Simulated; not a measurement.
# 1H-WS₂ bilayer: X-ray emission and the states behind it

1H-WS₂ bilayer, a = 3.170 Å in the plane. Computed with r²SCAN (a plane-wave cutoff of 500 eV and 12 × 12 × 1 k-points). Each emission line was made from the density of states around the emitting atom, broadened by 0.3 eV (Gaussian, full width), by the core hole's lifetime and by 0.08 eV more for each eV of depth, for the lifetime of the hole that is left in the band, without transition matrix elements; energies count from the valence-band top, not from the core level.

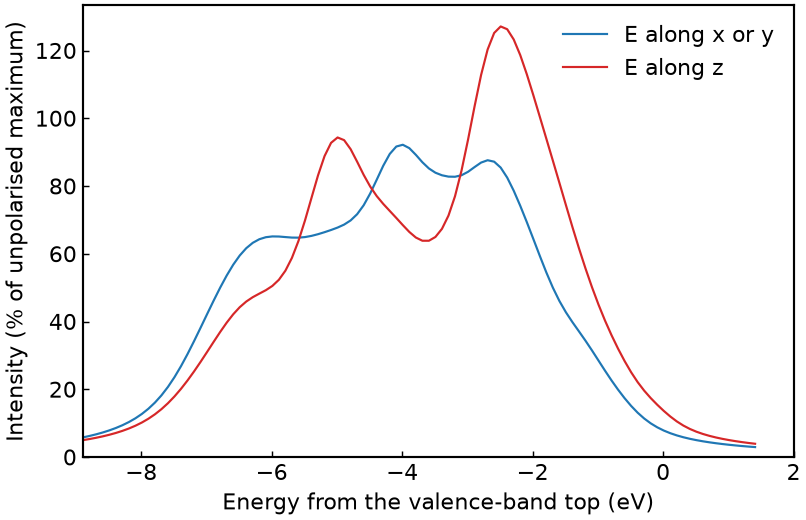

Peaks of over 60 % of a curve's maximum lie at −6.0, −4.0 and −2.7 eV with E along x or y; −5.0 and −2.5 eV with E along z. The S K-beta line shows p states of S, and light polarised along an axis picks the p orbitals that point along it. The difference between the curves is the anisotropy of these orbitals in the crystal.

Spin–orbit coupling is left out; with W it would split and shift some states.

The run (SCF, states at listed k-points, fields at the nuclei and DOS, r2SCAN, WS2, 6 atoms, k-mesh 12×12×1, cutoff 500 eV) took 14 s on 2 threads of AMD EPYC 9R45 (Zen 5), shared host.
